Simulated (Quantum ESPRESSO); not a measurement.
# Neighbours in LaAl₃, shell by shell

LaAl₃ (space group P6₃/mmc, No. 194); a = 6.471 Å and c = 4.597 Å. This is the relaxed structure, by PBEsol with D3(BJ) dispersion in Quantum ESPRESSO.

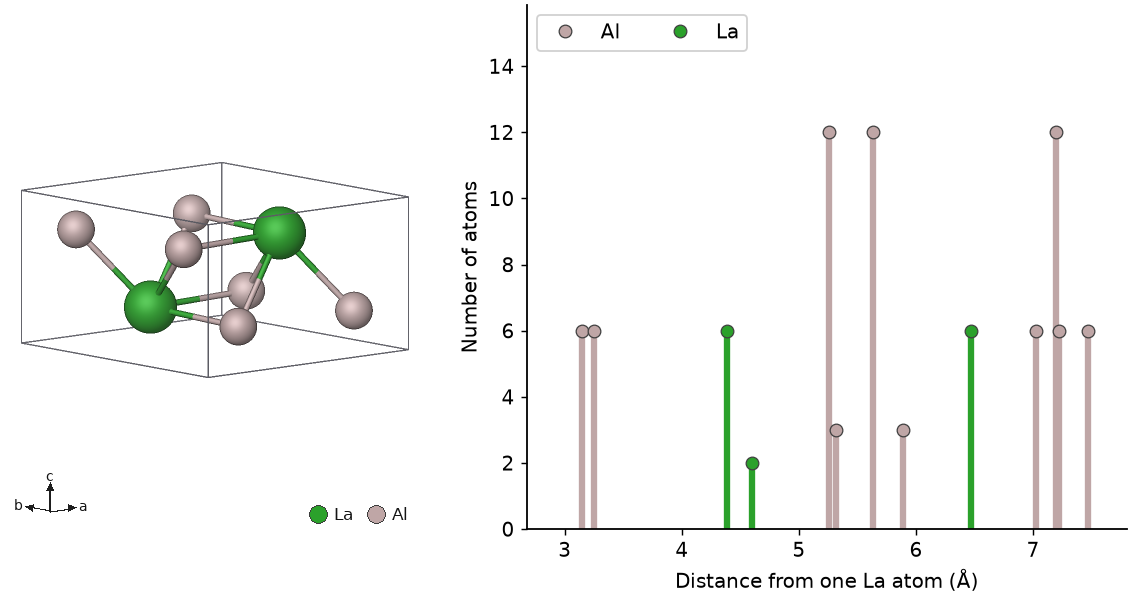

Counting outward from one La, the atoms come in shells: 6 Al at 3.15 Å, 6 Al at 3.25 Å, 6 La at 4.39 Å and 2 La at 4.60 Å. These are the distances at which a pair distribution function of the crystal peaks. The nearest other La atoms lie 4.39 Å away, 1.39 times as far as the first shell.

| distance (Å) | element | atoms |
| --- | --- | --- |
| 3.152 | Al | 6 |
| 3.248 | Al | 6 |
| 4.386 | La | 6 |
| 4.597 | La | 2 |
| 5.257 | Al | 12 |
| 5.316 | Al | 3 |
| 5.629 | Al | 12 |
| 5.892 | Al | 3 |
| 6.471 | La | 6 |
| 7.027 | Al | 6 |
| 7.198 | Al | 12 |
| 7.224 | Al | 6 |
| 7.473 | Al | 6 |

Whether LaAl₃ takes this structure at room conditions isn't tested here.

The run (Quantum ESPRESSO's pw.x, cell relaxation, PBEsol+D3(BJ), LaAl3, 8 atoms, k-mesh 6×6×6, cutoff 612.3 eV) took 7.7 min on 4 MPI ranks of Arm Neoverse V1, shared host.

[This study's Quantum ESPRESSO runs used version 7.5.]
